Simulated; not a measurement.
# AlH3+ (doublet): one geometry, many settings at angle H2–Al1–H3 = 155.5°

What do other methods and options give for AlH3+ (doublet) at this geometry, and how long do they take?

Program: an electronic-structure code, Gaussian basis. Level of theory: the settings change from run to run. These are calculated values, not measurements.

11 further runs of the same task are left out: 4 for a known fault of the program, 5 that didn't finish, 2 set aside as unsound or not needed.

### 1 The system

The geometry derives from a PBE0/def2-TZVP stationary point (not a proven minimum). One angle is set to the value named; bond lengths are kept.

4 atoms, charge 1, spin multiplicity 2.

Atoms are counted from 1 here; the program's logs count them from 0.

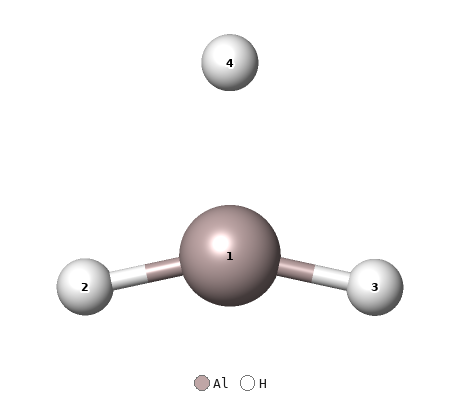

The geometry (aluminium light grey, hydrogen white); atoms are numbered from 1 in the order of the file.

### 2 CISDT/6-31G

Contents of in.yaml:

```yaml
crystal:
  periodic: [false, false, false]
  atoms:
    - {symbol: Al, position_ang: [0.000000, 0.046257, 0.000000]}
    - {symbol: H, position_ang: [0.000000, 0.377328, -1.524855]}
    - {symbol: H, position_ang: [0.000000, 0.377342, 1.524852]}
    - {symbol: H, position_ang: [0.000000, -1.992915, 0.000009]}
basis:
  gaussian: {orbitals: 6-31G, point_charges: [{charge: -0.50, position_ang: [3.565, 0.584, -0.121]}]}
total_charge: 1
magnetization: {spin_polarized: false, initial_magnetization: 1}
correlation: {active_space: {ras: {orbitals: [2, 1, 11], electrons: 5, max_holes: 3, max_particles: 3}, fixed_orbitals: true}}
```

Command:

```console
dft run in.yaml --threads 1 --pin off --events-out ev --progress --plain --max-ram 2393MiB
```

What it wrote:

```text
Functional definition: HF
  name "HF"
  cite "Fock, Z. Phys. 61, 126 (1930) doi:10.1007/BF01340294"
  parent pbe
  exchange = exact_x
  correlation = 0
234 factors; integrals over basis functions are off by at most 1.5e-4 eV
mean field evaluation 1: about -6620.0529 eV, gradient 7.7e0 eV
mean field evaluation 2: about -6620.0541 eV, gradient 7.7e0 eV
mean field evaluation 4: about -6620.9189 eV, gradient 6.7e-1 eV
mean field evaluation 8: about -6620.9212 eV, gradient 1.3e-4 eV
mean field -6620.92115850 eV, -243.3143647532 hartree, gradient 1.4e-6 eV, S^2 0.750000; 0 other end points of the search recorded, 0 dependent functions left out
reference -6620.92115850 eV, -243.3143647532 hartree; 8, 7 occupied and 11, 12 virtual orbitals, 234 factors
state -6622.17998232 eV, -243.3606256755 hartree
Total energy: -6622.17998232 eV, -243.3606256755 hartree
```

Run time: 0.39 s. Hardware: 1 thread of Arm Neoverse N1, shared host.

From the report: 8,924 determinants.

### 3 CISDT/6-31++G**

Contents of in.yaml:

```yaml
crystal:
  periodic: [false, false, false]
  atoms:
    - {symbol: Al, position_ang: [0.000000, 0.046257, 0.000000]}
    - {symbol: H, position_ang: [0.000000, 0.377328, -1.524855]}
    - {symbol: H, position_ang: [0.000000, 0.377342, 1.524852]}
    - {symbol: H, position_ang: [0.000000, -1.992915, 0.000009]}
basis:
  gaussian: {orbitals: "6-31++G**"}
total_charge: 1
magnetization: {spin_polarized: false, initial_magnetization: 1}
correlation: {active_space: {ras: {orbitals: [2, 1, 33], electrons: 5, max_holes: 3, max_particles: 3}, fixed_orbitals: true}}
output: {forces: true}
```

The command is unchanged.

What it wrote (excerpt; [...] marks lines left out):

```text
Functional definition: HF
  name "HF"
  cite "Fock, Z. Phys. 61, 126 (1930) doi:10.1007/BF01340294"
  parent pbe
[...]
350 factors; integrals over basis functions are off by at most 1.3e-3 eV
[...]
mean field -6619.55576973 eV, -243.2641876414 hartree, gradient 2.2e-6 eV, S^2 0.750000; 0 other end points of the search recorded, 0 dependent functions left out
reference -6619.55576973 eV, -243.2641876414 hartree; 8, 7 occupied and 33, 34 virtual orbitals, 350 factors
state -6621.38098704 eV, -243.3312631404 hartree
[...]
Total energy: -6621.38098704 eV, -243.3312631404 hartree
Atom 0 at     0.000000     0.046257     0.000000 Å, force    -0.000000     0.468782    -0.000002 eV/Å
Atom 1 at     0.000000     0.377328    -1.524855 Å, force     0.000000    -0.229194     0.061809 eV/Å
Atom 2 at     0.000000     0.377342     1.524852 Å, force     0.000000    -0.229195    -0.061806 eV/Å
Atom 3 at     0.000000    -1.992915     0.000009 Å, force    -0.000000    -0.010393     0.000000 eV/Å
Dipole moment:     0.000000    -0.275600     0.000001 e Å
```

Wall time 4.4 s (1 thread of Arm Neoverse N1, shared host).

From the report: 63,132 determinants.

### 4 CCSDT(Q)/B on ROHF/def2-SVP

Contents of in.yaml:

```yaml
crystal:
  periodic: [false, false, false]
  atoms:
    - {symbol: Al, position_ang: [0.000000, 0.046257, 0.000000]}
    - {symbol: H, position_ang: [0.000000, 0.377328, -1.524855]}
    - {symbol: H, position_ang: [0.000000, 0.377342, 1.524852]}
    - {symbol: H, position_ang: [0.000000, -1.992915, 0.000009]}
basis:
  gaussian: {orbitals: def2-SVP}
total_charge: 1
magnetization: {spin_polarized: false, initial_magnetization: 1}
correlation: {method: ccsdt_q_b, electrons: outside_noble_gas, diis_vectors: 12}
scf: {lower_state_search: off}
```

Same command.

What it wrote (excerpt; [...] marks lines left out):

```text
Functional definition: HF
  name "HF"
  cite "Fock, Z. Phys. 61, 126 (1930) doi:10.1007/BF01340294"
  parent pbe
[...]
535 factors; integrals over basis functions are off by at most 1.6e-7 eV
[...]
mean field -6617.79475781 eV, -243.1994716470 hartree, gradient 2.6e-6 eV, S^2 0.750000; 0 other end points of the search recorded, 0 dependent functions left out
5 core orbitals not correlated: weight in the atoms' cores, before any rotation towards them, 1.000 or more for the frozen orbitals, at most 0.000 for the correlated occupied ones
reference -6617.79475781 eV, -243.1994716470 hartree; 3, 2 occupied and 25, 26 virtual orbitals, 535 factors
second order -1.43691443 eV of doubles, -0.00861185 eV of singles
cycle   1  -1.77423748 eV  change   -3.3e-1 eV  update   4.9e-2
[...]
cycle  14  -1.96788916 eV  change   -2.6e-7 eV  update   4.0e-7
perturbative correction -0.00052650 eV, -0.0000193484 hartree
Total energy: -6619.76317346 eV, -243.2718095882 hartree
Checks for a lower state left out: stability, starts, cluster_reference, orbital_swaps, neighbouring_geometries, increment
```

It took 3.9 s on 1 thread of Arm Neoverse N1, shared host.

From the report: correlation -1.9684 eV; T1 0.024; largest double amplitude 0.06.

### 5 CCSDT(Q)/B on ROHF/6-31++G**

in.yaml, as its differences from that of step 4:

```diff
@@ -8,6 +8,6 @@
 basis:
-  gaussian: {orbitals: def2-SVP}
+  gaussian: {orbitals: "6-31++G**"}
 total_charge: 1
 magnetization: {spin_polarized: false, initial_magnetization: 1}
-correlation: {method: ccsdt_q_b, electrons: outside_noble_gas, diis_vectors: 12}
-scf: {lower_state_search: off}
+correlation: {method: ccsdt_q_b, electrons: outside_noble_gas}
+scf: {omitted_lower_state_checks: [cluster_reference]}
```

Same command.

What it wrote (excerpt; [...] marks lines left out):

```text
Functional definition: HF
  name "HF"
  cite "Fock, Z. Phys. 61, 126 (1930) doi:10.1007/BF01340294"
  parent pbe
[...]
663 factors; integrals over basis functions are off by at most 1.5e-7 eV
[...]
mean field -6619.55577970 eV, -243.2641880079 hartree, gradient 2.4e-6 eV, S^2 0.750000; 0 other end points of the search recorded, 0 dependent functions left out
5 core orbitals not correlated: weight in the atoms' cores, before any rotation towards them, 1.000 or more for the frozen orbitals, at most 0.000 for the correlated occupied ones
reference -6619.55577970 eV, -243.2641880079 hartree; 3, 2 occupied and 33, 34 virtual orbitals, 663 factors
second order -1.37799211 eV of doubles, -0.00782922 eV of singles
cycle   1  -1.67654979 eV  change   -2.9e-1 eV  update   4.7e-2
[...]
cycle  14  -1.85666725 eV  change    4.5e-7 eV  update   4.2e-7
perturbative correction -0.00050901 eV, -0.0000187059 hartree
Total energy: -6621.41295596 eV, -243.3324379766 hartree
Checks for a lower state left out: cluster_reference
```

Run time: 9.5 s. Hardware: 1 thread of Arm Neoverse N1, shared host.

From the report: correlation -1.8572 eV; T1 0.023; largest double amplitude 0.05.

### 6 CCSD(T)/STO-3G

in.yaml, as its differences from that of step 5:

```diff
@@ -8,6 +8,8 @@
 basis:
-  gaussian: {orbitals: "6-31++G**"}
+  gaussian: {orbitals: STO-3G}
 total_charge: 1
 magnetization: {spin_polarized: false, initial_magnetization: 1}
-correlation: {method: ccsdt_q_b, electrons: outside_noble_gas}
+hamiltonian: {xc: {name: r2SCAN}}
+correlation: {method: ccsd_t, electrons: outside_noble_gas}
 scf: {omitted_lower_state_checks: [cluster_reference]}
+output: {forces: true}
```

Launched as before.

What it wrote (excerpt; [...] marks lines left out):

```text
Functional definition: r2SCAN
  name "r2SCAN"
  cite "Furness, Kaplan, Ning, Perdew & Sun, J. Phys. Chem. Lett. 11, 8208 (2020) doi:10.1021/acs.jpclett.0c02405"
  cite "Furness, Kaplan, Ning, Perdew & Sun, J. Phys. Chem. Lett. 11, 9248 (2020) doi:10.1021/acs.jpclett.0c03077"
  parent r2scan
[...]
128 factors; integrals over basis functions are off by at most 3.1e-5 eV
[...]
mean field -6555.44139661 eV, -240.9080278875 hartree, gradient 3.5e-6 eV, S^2 0.750000; 0 other end points of the search recorded, 0 dependent functions left out
5 core orbitals not correlated: weight in the atoms' cores, before any rotation towards them, 0.999 or more for the frozen orbitals, at most 0.001 for the correlated occupied ones
reference -6542.39322247 eV, -240.4285163323 hartree; 3, 2 occupied and 4, 5 virtual orbitals, 128 factors
second order -0.86591123 eV of doubles, -0.15932336 eV of singles
cycle   1  -1.33086343 eV  change   -3.0e-1 eV  update   5.2e-2
[...]
cycle  10  -1.51110730 eV  change    3.8e-6 eV  update   1.8e-6
perturbative correction -0.01265938 eV, -0.0004652238 hartree
[...]
Total energy: -6543.91698915 eV, -240.4845137250 hartree
Atom 0 at     0.000000     0.046257     0.000000 Å, force     0.000000     0.858447    -0.000004 eV/Å
Atom 1 at     0.000000     0.377328    -1.524855 Å, force     0.000000    -0.526378     1.014795 eV/Å
Atom 2 at     0.000000     0.377342     1.524852 Å, force    -0.000000    -0.526387    -1.014790 eV/Å
Atom 3 at     0.000000    -1.992915     0.000009 Å, force    -0.000000     0.194319    -0.000001 eV/Å
Dipole moment:    -0.000000    -0.198321     0.000001 e Å
Checks for a lower state left out: cluster_reference
```

Run time: 2.6 s. Hardware: 1 thread of Arm Neoverse N1, shared host.

From the report: correlation -1.5238 eV; T1 0.034; largest double amplitude 0.08. The orbitals are Kohn-Sham ones, so correlation energy and T1 don't compare with those on Hartree-Fock orbitals.

### 7 MP2 on UHF/aug-cc-pVDZ

Contents of in.yaml:

```yaml
crystal:
  periodic: [false, false, false]
  atoms:
    - {symbol: Al, position_ang: [0.000000, 0.046257, 0.000000]}
    - {symbol: H, position_ang: [0.000000, 0.377328, -1.524855]}
    - {symbol: H, position_ang: [0.000000, 0.377342, 1.524852]}
    - {symbol: H, position_ang: [0.000000, -1.992915, 0.000009]}
basis:
  gaussian: {orbitals: aug-cc-pVDZ}
total_charge: 1
magnetization: {spin_polarized: true, initial_magnetization: 1}
correlation: {method: mp2, electrons: valence}
```

Launched as before.

What it wrote:

```text
Functional definition: HF
  name "HF"
  cite "Fock, Z. Phys. 61, 126 (1930) doi:10.1007/BF01340294"
  parent pbe
  exchange = exact_x
  correlation = 0
522 factors; integrals over basis functions are off by at most 5.8e-4 eV
mean field evaluation 1: about -6619.0288 eV, gradient 7.3e0 eV
mean field evaluation 2: about -6619.0282 eV, gradient 7.3e0 eV
mean field evaluation 4: about -6620.0023 eV, gradient 7.0e-1 eV
mean field evaluation 8: about -6620.0158 eV, gradient 3.1e-3 eV
mean field -6620.01584654 eV, -243.2810951524 hartree, gradient 2.4e-6 eV, S^2 0.753689; 0 other end points of the search recorded, 0 dependent functions left out
5 core orbitals not correlated: weight in the atoms' cores, before any rotation towards them, 1.000 or more for the frozen orbitals, at most 0.000 for the correlated occupied ones
reference -6620.01584654 eV, -243.2810951524 hartree; 3, 2 occupied and 46, 47 virtual orbitals, 522 factors
second order -1.48975634 eV of doubles, -0.00000000 eV of singles
Total energy: -6621.50560287 eV, -243.3358426880 hartree
```

It took 0.54 s on 1 thread of Arm Neoverse N1, shared host.

From the report: ⟨S²⟩ of the determinant 0.754 (pure doublet: 0.75).

### 8 The runs in one table

Where basis and cores are those of an earlier FCI/aug-cc-pVDZ run (-6622.0634 eV), and the state is the same kind, the miss against it is given.

```csv
level,correlated,functions,energy (eV),from FCI (meV),time
CISDT/6-31G (beside a point charge),valence,19,-6622.1800,,0.39 s
CISDT/6-31++G**,outside noble gas,41,-6621.3810,,4.4 s
CCSDT(Q)/B on ROHF/def2-SVP,outside noble gas,33,-6619.7632,,3.9 s
CCSDT(Q)/B on ROHF/6-31++G**,outside noble gas,41,-6621.4130,,9.5 s
CCSD(T)/STO-3G (on r2SCAN orbitals),outside noble gas,12,-6543.9170,,2.6 s
MP2 on UHF/aug-cc-pVDZ,valence,54,-6621.5056,557.8,0.54 s
```

### 9 What came out

| quantity | value |
| --- | --- |
| runs | 6 |
| quickest | CISDT/6-31G (beside a point charge), 0.39 s |
| slowest | CCSDT(Q)/B on ROHF/6-31++G**, 9.5 s |

**Reading.** Total energies in different bases, with other cores or another treatment of relativity can't be set against each other. CCSDT(Q)/B on ROHF/6-31++G** took 24 times as long as CISDT/6-31G (beside a point charge); the jobs differ in more than the method.
